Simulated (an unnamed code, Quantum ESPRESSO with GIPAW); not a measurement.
# 19F and 7Li NMR of LiF, calculated

Aim: the magnetic shielding tensor of every site in LiF and the field gradients at its nuclei.

Method: DFT, PBEsol, plane-wave PAW (pslibrary 1.0.0 recipes), scalar-relativistic, GIPAW; a patched development version of the program, in Quantum ESPRESSO with GIPAW 8.0dev (patched build).

## (1) The starting structure

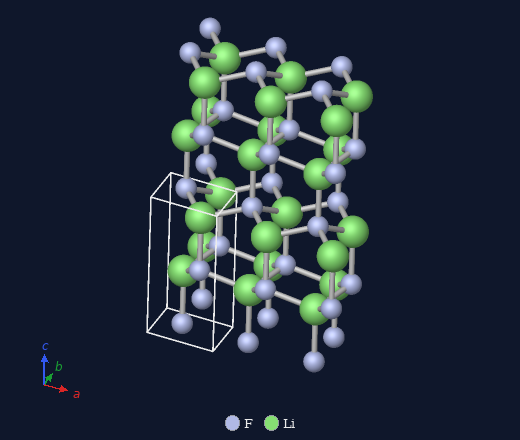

The cell as given, slightly off an axis (fluorine light blue, lithium green). 3×2×2 cells are drawn. Some periodic images of atoms are drawn too.

The cell is a computed entry of the Materials Project; it need not be the form that is stable at ambient conditions.

## (2) Self-consistent run

The shielding is a linear response of the occupied states, which this run provides. It is converged far beyond what an energy needs, since the response uses the wavefunctions themselves. No empty states are asked for: the response is solved without them. The mesh has a spacing of 0.34 Å⁻¹ at most. The PAW files were made with ld1.x from the pslibrary 1.0.0 recipes, with GIPAW reconstruction switched on (the recipe of F slightly mended, as the packaged one fails to give a sound file).

File scf.in:

```
&control
  calculation = 'scf'
  prefix = 'x'
  outdir = './tmp/'
  pseudo_dir = './'
/
&system
  ibrav = 0
  nat = 4
  ntyp = 2
  ecutwfc = 55
  ecutrho = 330
  nbnd = 10
/
&electrons
  conv_thr = 1.0d-10
  mixing_beta = 0.7
  electron_maxstep = 100
/
ATOMIC_SPECIES
  F 18.998 F.pbesol-n-kjpaw_psl.1.0.0-gipaw.UPF
  Li 6.940 Li.pbesol-sl-kjpaw_psl.1.0.0-gipaw.UPF
CELL_PARAMETERS angstrom
  3.06093982 0.00000000 0.00000000
  -1.53046991 2.65085164 0.00000000
  0.00000000 0.00000000 4.80732457
ATOMIC_POSITIONS crystal
  F 0.66666667 0.33333333 0.49384374
  F 0.33333333 0.66666667 0.99384374
  Li 0.66666667 0.33333333 0.88115426
  Li 0.33333333 0.66666667 0.38115426
K_POINTS automatic
  7 7 4 0 0 0
```

Command:

```sh
> mpirun -np 4 pw.x -nk 4 -in scf.in > scf.out
```

The log of the run:

```text
using ibrav=0 with symmetry is DISCOURAGED, use correct ibrav instead

     bravais-lattice index     =            0
     lattice parameter (alat)  =       5.7843  a.u.
     unit-cell volume          =     263.2330 (a.u.)^3
     number of atoms/cell      =            4
     number of atomic types    =            2
     number of electrons       =        20.00
     number of Kohn-Sham states=           10
     kinetic-energy cutoff     =      55.0000  Ry
     charge density cutoff     =     330.0000  Ry
     scf convergence threshold =      1.0E-10
     mixing beta               =       0.7000
     number of iterations used =            8  plain     mixing
     Exchange-correlation= SLA-PW-PSX-PSC
                           (   1   4  10   8   0   0   0)
[...]
F                 7.00    18.99800     F ( 1.00)
     Li                3.00     6.94000     Li( 1.00)

     12 Sym. Ops. (no inversion) found ( 6 have fractional translation)
[...]
number of k points=    24
[...]
Dense  grid:    26609 G-vectors     FFT dimensions: (  36,  36,  54)

     Smooth grid:    14485 G-vectors     FFT dimensions: (  27,  27,  48)

     Check: negative core charge=   -0.000003

     Initial potential from superposition of free atoms

     starting charge      19.9904, renormalised to      20.0000
     Starting wfcs are   18 randomized atomic wfcs

     Self-consistent Calculation

     iteration #  1     ecut=    55.00 Ry     beta= 0.70
     Davidson diagonalization with overlap
     ethr =  1.00E-02,  avg # of iterations =  1.0

     total energy              =    -147.75275855 Ry
     estimated scf accuracy    <       0.36052770 Ry

     iteration #  2     ecut=    55.00 Ry     beta= 0.70
     Davidson diagonalization with overlap
     ethr =  1.80E-03,  avg # of iterations =  3.5

     total energy              =    -147.85893659 Ry
     estimated scf accuracy    <       0.31825871 Ry

     iteration #  3     ecut=    55.00 Ry     beta= 0.70
     Davidson diagonalization with overlap
     ethr =  1.59E-03,  avg # of iterations =  2.0

     total energy              =    -147.92010012 Ry
     estimated scf accuracy    <       0.00196739 Ry

[...]
total energy              =    -147.92230310 Ry
[...]
iteration # 10     ecut=    55.00 Ry     beta= 0.70
     Davidson diagonalization with overlap
     ethr =  4.36E-12,  avg # of iterations =  1.2

     total energy              =    -147.92230310 Ry
     estimated scf accuracy    <          5.1E-10 Ry

     iteration # 11     ecut=    55.00 Ry     beta= 0.70
     Davidson diagonalization with overlap
     ethr =  2.56E-12,  avg # of iterations =  2.2

     End of self-consistent calculation
     [one-electron energies left out]

!    total energy              =    -147.92230310 Ry
     total all-electron energy =      -428.778316 Ry
     estimated scf accuracy    <          1.3E-12 Ry

     The total energy is the sum of the following terms:
     one-electron contribution =     -67.48117552 Ry
     hartree contribution      =      41.09675103 Ry
     xc contribution           =     -26.19373519 Ry
     ewald contribution        =     -74.10675339 Ry
     one-center paw contrib.   =     -21.23739004 Ry

     convergence has been achieved in  11 iterations
[...]
JOB DONE.
```

It converged in 11 cycles to an estimated accuracy of 1e-12 Ry, on 24 irreducible k-points.

## (3) Magnetic response

The job finds the current that a weak uniform field induces (applied as a long wave, q_gipaw) and the field that this current makes at each nucleus. On atoms with p or d valence electrons much of the paramagnetic part arises close to the nucleus, where the PAW partial waves rebuild the true states. pawproj makes the reconstruction use the PAW data sets' own projectors.

File nmr.in:

```
&inputgipaw
  job = 'nmr'
  prefix = 'x'
  tmp_dir = './tmp/'
  restart_mode = 'from_scratch'
  verbosity = 'low'
  q_gipaw = 0.01
  spline_ps = .true.
  conv_threshold = 1.0d-11
  use_nmr_macroscopic_shape = .false.
  pawproj(1) = .true.
  pawproj(2) = .true.
/
```

Command:

```sh
> mpirun -np 4 gipaw.x -in nmr.in > nmr.out
```

The log of the run:

```text
[banner, memory and clock lines left out]
[a note of our patched build left out]

     Parallelizing q-star over 1 images

     IMPORTANT: XC functional enforced from input :
     Exchange-correlation= PBESOL
                           (   1   4  10   8   0   0   0)
     Any further DFT definition will be discarded
     Please, verify this is what you really want

     Check: negative core charge=   -0.000003
[...]
WARNING: some symmetry operations do not permute x, y and z, so the susceptibility and the shape term are
     wrong: all shieldings move alike (in wurtzite BN nosym gave 13 and 6 ppm more at 3 and 6 points an axis).
     Run pw.x with nosym, and raise the mesh until the susceptibility stays

     alpha_pv=     79.4655 eV

     spline_ps is .false., expect some extrapolation errors

     q-space interpolation up to    66.00 Rydberg

     GIPAW job: nmr
     NMR macroscopic correction: no
[...]
Computing the magnetic susceptibility     isolve=0    ethr=  0.1000E-10
     Starting from scratch
     k-point #    1 of    24      pool #  1
[...]
End of magnetic susceptibility calculation

     f-sum rule (1st term):
           -15.0971         -0.0000          0.0000
            -0.0000        -15.0971          0.0000
             0.0000         -0.0000        -15.0909

     f-sum rule (2nd term):
            -0.6629          0.0000         -0.0000
             0.0000         -0.6629          0.0000
            -0.0000          0.0000         -0.6690

     f-sum rule (should be   -15.7549):
           -15.7599         -0.0000         -0.0000
            -0.0000        -15.7599          0.0000
            -0.0000         -0.0000        -15.7599

[... susceptibilities left out ...]
     Contributions to the NMR chemical shifts: -------------------------------

     Macroscopic shape contribution in ppm:                    0.00
             0.0000          0.0000          0.0000
             0.0000          0.0000          0.0000
             0.0000          0.0000          0.0000

     Core contribution in ppm:

     Atom  1  F   pos: (  0.500000  0.288675  0.775601)  core sigma:         305.83
     Atom  2  F   pos: ( -0.000000  0.577350  1.560870)  core sigma:         305.83
     Atom  3  Li  pos: (  0.500000  0.288675  1.383887)  core sigma:           0.00
     Atom  4  Li  pos: ( -0.000000  0.577350  0.598618)  core sigma:           0.00

     Bare contribution in ppm:

     Atom  1  F   pos: (  0.500000  0.288675  0.775601)  bare sigma:         103.78
[...]
Atom  2  F   pos: ( -0.000000  0.577350  1.560870)  bare sigma:         103.78
[...]
Atom  3  Li  pos: (  0.500000  0.288675  1.383887)  bare sigma:          14.02
[...]
Atom  4  Li  pos: ( -0.000000  0.577350  0.598618)  bare sigma:          14.02
[...]
Diamagnetic contribution in ppm:

     Atom  1  F   pos: (  0.500000  0.288675  0.775601)  dia sigma:          43.45
[...]
Atom  2  F   pos: ( -0.000000  0.577350  1.560870)  dia sigma:          43.45
[...]
Atom  3  Li  pos: (  0.500000  0.288675  1.383887)  dia sigma:          69.23
[...]
Atom  4  Li  pos: ( -0.000000  0.577350  0.598618)  dia sigma:          69.23
[...]
Paramagnetic contribution in ppm:

     Atom  1  F   pos: (  0.500000  0.288675  0.775601)  para sigma:         209.04
[...]
Atom  2  F   pos: ( -0.000000  0.577350  1.560870)  para sigma:         209.04
[...]
Atom  3  Li  pos: (  0.500000  0.288675  1.383887)  para sigma:          -2.04
[...]
Atom  4  Li  pos: ( -0.000000  0.577350  0.598618)  para sigma:          -2.04
[...]
Paramagnetic US occ-occ contribution in ppm:

     Atom  1  F   pos: (  0.500000  0.288675  0.775601)  para_oo sigma:          -0.95
[...]
Atom  2  F   pos: ( -0.000000  0.577350  1.560870)  para_oo sigma:          -0.95
[...]
Atom  3  Li  pos: (  0.500000  0.288675  1.383887)  para_oo sigma:          -0.01
[...]
Atom  4  Li  pos: ( -0.000000  0.577350  0.598618)  para_oo sigma:          -0.01
[...]
Paramagnetic US L_R Q_R contribution in ppm:

     Atom  1  F   pos: (  0.500000  0.288675  0.775601)  para_lq sigma:        -299.71
[...]
Atom  2  F   pos: ( -0.000000  0.577350  1.560870)  para_lq sigma:        -299.71
[...]
Atom  3  Li  pos: (  0.500000  0.288675  1.383887)  para_lq sigma:          -0.30
[...]
Atom  4  Li  pos: ( -0.000000  0.577350  0.598618)  para_lq sigma:          -0.30
[...]
Total NMR chemical shifts in ppm: ---------------------------------------
     (adopting the Simpson convention for anisotropy and asymmetry)-----------

     Atom  1  F   pos: (  0.500000  0.288675  0.775601)  Total sigma:         361.43
           361.3077          0.0000          0.0000
             0.0000        361.3077         -0.0000
             0.0000         -0.0000        361.6710

     F       1    anisotropy:      0.36    eta:    0.0000
[...]
Atom  2  F   pos: ( -0.000000  0.577350  1.560870)  Total sigma:         361.43
[... its tensor is left out ...]
     Atom  3  Li  pos: (  0.500000  0.288675  1.383887)  Total sigma:          80.89
            81.1783          0.0000          0.0000
             0.0000         81.1783         -0.0000
             0.0000         -0.0000         80.3185

     Li      3    anisotropy:     -0.86    eta:    0.0000
[...]
Atom  4  Li  pos: ( -0.000000  0.577350  0.598618)  Total sigma:          80.89
[... its tensor is left out ...]
```

The f-sum rule is met to 0.0050 of 15.8 (0.03 %). Converged shieldings require that this miss be small, but a small miss does not prove them. gipaw.x warns that with these symmetry operations the susceptibility and the shape term are unreliable; the other terms are not touched.

From the symmetric part of each tensor, with principal values σ11 ≤ σ22 ≤ σ33: σ_iso is their mean, the span is σ33 − σ11 and the skew 3(σ_iso − σ22)/span. (gipaw.x prints an anisotropy in another convention.)

```
site  atom no.  atoms in cell  σ_iso (ppm)  span (ppm)   skew
   F         1              2        361.4         0.4   1.00
  Li         3              2        80.89        0.86  -1.00
```

The macroscopic shape term is switched off. For a spherical sample the valence susceptibility of this run would add about 6 ppm to every site, a rough estimate, since the susceptibility converges slowly and lacks part of the PAW terms, above all in hexagonal and trigonal cells. Differences within the crystal don't depend on it, but shieldings of different compounds can't be compared to better than a few ppm without it.

An axis of order three or more runs through F and Li, so two principal values coincide and the skew is ±1.

How the isotropic values are made up (ppm). The core part is that of the free atom's core; bare is the current of the smooth valence states; the last two are what the PAW spheres add to the diamagnetic and the paramagnetic current:

```
site   core   bare  reconstruction, dia  reconstruction, para
   F  305.8  103.8                 43.4                 -91.6
  Li    0.0   14.0                 69.2                  -2.4
```

## (4) Field gradients

7Li has a quadrupole moment, which couples to the field gradient and broadens the lines. The gradient is a property of the ground-state density and needs no response; it is taken from a second code that counts the whole PAW charge. C_Q = eQV_zz/h, with Q = -0.0401 barn for 7Li.

This step: DFT, PBEsol, plane-wave PAW, default files (PAW set soft_2), scalar-relativistic, field gradients (unnamed code), on the same atoms.

File input.yaml:

```yaml
crystal:
  lattice:
    - [3.0609398175, 0.0, 0.0]
    - [-1.5304699087, 2.6508516414, 0.0]
    - [0.0, 0.0, 4.80732457]
  atoms:
    - { symbol: F, position: [0.6666666667, 0.3333333333, 0.49384374] }
    - { symbol: F, position: [0.3333333333, 0.6666666667, 0.99384374] }
    - { symbol: Li, position: [0.6666666667, 0.3333333333, 0.88115426] }
    - { symbol: Li, position: [0.3333333333, 0.6666666667, 0.38115426] }
kpoints:
  mp_grid: { grid: [7, 7, 4] }
scf:
  occupations: { method: fixed }
hamiltonian:
  xc: pbesol
  pseudopotentials: { kind: paw, frozen_core: stored }
output:
  forces: false
  stress: false
  efg: { quadrupole_moments_barn: { Li: -0.0401 } }
```

Command:

```sh
> dft run input.yaml --threads 4 --pin off --max-ram 8192MiB --backend cpu --events-out ev --progress --plain --runs-dir out
```

The log of the run:

```text
[... set-up, SCF cycles and energies left out ...]
--- PAW observables at the nuclei: V_zz in 10²¹ V/m², potentials from the cell's mean, atoms counted from 1 ---
  atom   1  F  V_zz =    -0.064378   η = 0.0000   by run symmetry: allowed
  atom   2  F  V_zz =    -0.064378   η = 0.0000   by run symmetry: allowed
  atom   3  Li V_zz =    +0.021989   η = 0.0000   by run symmetry: allowed   C_q = -0.0213 MHz
  atom   4  Li V_zz =    +0.021989   η = 0.0000   by run symmetry: allowed   C_q = -0.0213 MHz
[the lines on potentials at the nuclei are left out]
```

Elapsed: 0.44 s, on 4 threads; peak memory 0.27 GiB.

Among nuclei of half-integer spin the second-order effect is largest for 7Li on Li (spin 3/2, C_Q -0.02 MHz): at 9.4 T it moves the centre of gravity of the MAS line by -4.7e-4 ppm from δ_iso, and by a quarter of that at twice the field, by δ_Q = −(3/40)(C_Q/ν0)²(1 + η²/3)[I(I+1) − 3/4]/[I²(2I−1)²] × 10⁶ ppm with ν0 = 155.6 MHz.

## (5) NMR parameters by site

Spectra are read against a reference compound, and shifts rise as shieldings fall. A slope other than one corrects for the functional's tendency to overstate or understate differences of shielding. For ¹H and ⁷Li, with little paramagnetic shielding, slope and scatter come mostly from geometry, vibration and the shape term.

Shifts follow from reference lines fitted to measured solids with this functional and these files. 19F: δ = (91.4 − σ) / 1.246, zero at CFCl3, fitted to 13 measured values, from BaF2, BaLiF3, CdF2, InF3, K3YF6, KF, MgF2, NaF and YF3 and others, with a scatter of 7.1 ppm r.m.s. (this compound left out) (CaF2, LaF3 and ScF3 fall off this line, as semilocal functionals put their cations' empty d or f shells too low, and are left out), on σ without the shape term; 7Li: δ = (87.51 − σ), zero at aqueous Li+, fitted to 7 measured values, from Li2CO3, Li2O, Li2S, Li2Si2O5, LiBr, LiCl and LiPF6, with a scatter of 1.0 ppm r.m.s. (this compound left out), with σ taken with the shape term of a sphere (5.5 ppm here). Kinds of site that fitted badly were split off after the misses were seen, so the scatter is that of the points kept.

Covalently bonded atoms count as neighbours within 1.18 times the sum of their radii. Otherwise a cation's neighbours lie within 1.2 times its shortest bond (1.3 for large cations, each anion's radius taken off where they differ), and an anion's are the cations that count it.

```
site  atom no.  atoms in cell  surroundings     bonds (Å)  δ_iso (ppm)  C_Q (MHz)   η_Q
   F         1              2  bound to Li4  1.85 to 1.86       -216.8          -     -
  Li         3              2          LiF4  1.85 to 1.86         1.08     -0.021  0.00
```

Simulated spectrum, 19F MAS at 62.5 kHz, 18.8 T (753.5 MHz), lines broadened by 2 ppm; rigid lattice, with dipolar and J couplings left out: a single narrow line at -216.8 ppm.

Simulated spectrum, 7Li fast MAS, 18.8 T (311.1 MHz), central transition to second order, lines broadened by 0.5 ppm; rigid lattice, with dipolar and J couplings and satellite transitions left out: a single narrow line at 1.09 ppm.

## (6) What the settings change

Each row names what was changed: another mesh tests the sampling of the zone; another cutoff tests the basis; another file of one element tests how much hangs on the way the file is built; non-relativistic files show the scalar-relativistic share.

Changes of σ_iso (ppm) against the run above (PBEsol, cutoffs 55 and 330 Ry, mesh 7×7×4). A run is marked as doubtful where the f-sum miss passes 0.015 electrons, or that much for each three atoms in larger cells (with Tl, Pb, Hg, Bi or Sn a third of that, or a mesh spacing over 0.26 Å⁻¹), or where the susceptibility is unphysically large.

```
                                           run  f-sum miss     F     Li
                                    mesh 9×9×5      0.0050  +0.0  +0.00
                cutoffs 35 and 330 Ry (marked)       0.081  +1.3  +0.03
file Li.pbesol-s-kjpaw, cutoffs 115 and 690 Ry      2.0e-4  -0.7  -0.06
                mesh 4×4×2 (coarse on purpose)      0.0077  -1.2  -0.02
                        non-relativistic files      0.0050  -0.1  -0.02
```

The largest move is +1.3 ppm, on F, from cutoffs 35 and 330 Ry.

## (7) Summary of results

| Item | Value |
| --- | --- |
| 19F shift | -216.8 ppm |
| 7Li shift | 1.08 ppm |
| 7Li size of C_Q | 0.021 MHz |

What this shows: 19F has one site (bound to Li4), with isotropic shift -216.8 ppm. 7Li has one site (LiF4), with isotropic shift 1.08 ppm and C_Q -0.02 MHz. Going to mesh 9×9×5 changes no isotropic shielding by more than 0.0087 ppm, so the main run is converged in that respect. A higher cutoff was not carried through on these files. The run with mesh 4×4×2 is off by 1.2 ppm on F. This build of gipaw.x prints that it is not audited and that its numbers are no references by themselves. It also reports spline_ps as false although the input sets it; why was not traced. The field gradients use PAW files made for PBE. The sphere term behind these shifts is unreliable in hexagonal and trigonal cells, by up to a few ppm.

[Banner, clock, file and message-heading lines were taken out of the pw.x and gipaw.x logs.]

[Logs are printed without paths, hosts, clocks, repeated set-up lines and the standing remarks that a program may print on its own settings, such as how far it seeks lower states.]

[Hosts, paths, dates, database ids (printed as entryN), source tags and the programs' standing remarks are cut or masked in the printed files.]

[Where no reference line passes its bar on scatter, no shift is given, so a measured shift of this compound may stand uncompared.]
